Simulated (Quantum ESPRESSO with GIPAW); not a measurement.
# Why O(2) and O(1) differ in the NMR of TeO₂

TeO₂ in the orthorhombic space group P2₁2₁2₁. The magnetic shielding tensors come from a GIPAW calculation (LDA, Quantum ESPRESSO), after the atoms had been relaxed with PBEsol in the given cell. The method adds up four parts: the currents of the core electrons, of the valence electrons as smooth waves, and two corrections for what these waves miss close to the nucleus, one diamagnetic and one paramagnetic.

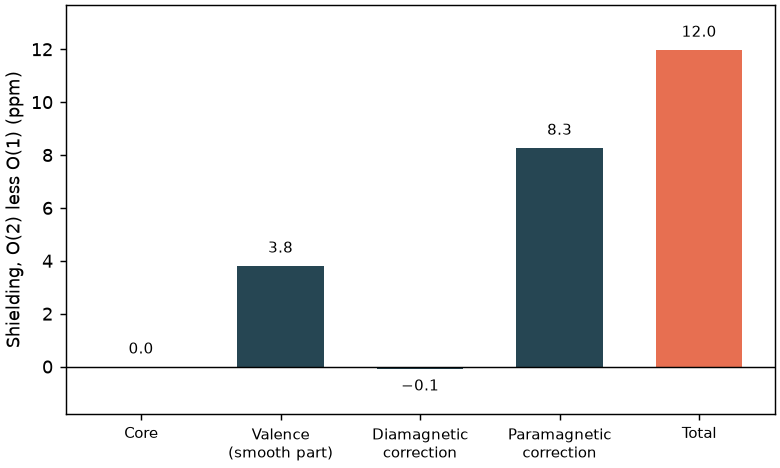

| site | neighbours | core | valence | diamagnetic corr. | paramagnetic corr. | shielding (ppm) |
| --- | --- | --- | --- | --- | --- | --- |
| O(1) | two Te at 1.94 to 2.07 Å | 269.6 | −7.4 | 17.8 | −298.2 | −18.3 |
| O(2) | two Te at 1.87 to 2.22 Å | 269.6 | −3.6 | 17.7 | −290.0 | −6.3 |

O(2) is shielded by 12.0 ppm more than O(1). Most of this, 8.3 ppm, comes from the paramagnetic correction. The core part is that of the free atom and so the same on both. The paramagnetic part depends on how easily the field mixes filled with empty states around the atom, which is where neighbours and bonds tell. No spin–orbit coupling is included, which matters for Te and for light atoms bound to it.

Wall times in the study that this comes from, which may hold more runs than are used here (LDA, TeO2, 12 atoms, k-mesh 7×6×4, cutoff 55 Ry), all on 4 MPI ranks of AMD EPYC 9R45 (Zen 5), shared host:

| program | run | wall time |
| --- | --- | --- |
| Quantum ESPRESSO's pw.x | SCF | 1.9 min |
| Quantum ESPRESSO's gipaw.x | NMR shieldings | 14 min |

Each time is that of one step. Some steps read the files of earlier runs, which need not all be listed here.

[This study's Quantum ESPRESSO runs used a patched development version (8.0dev).]
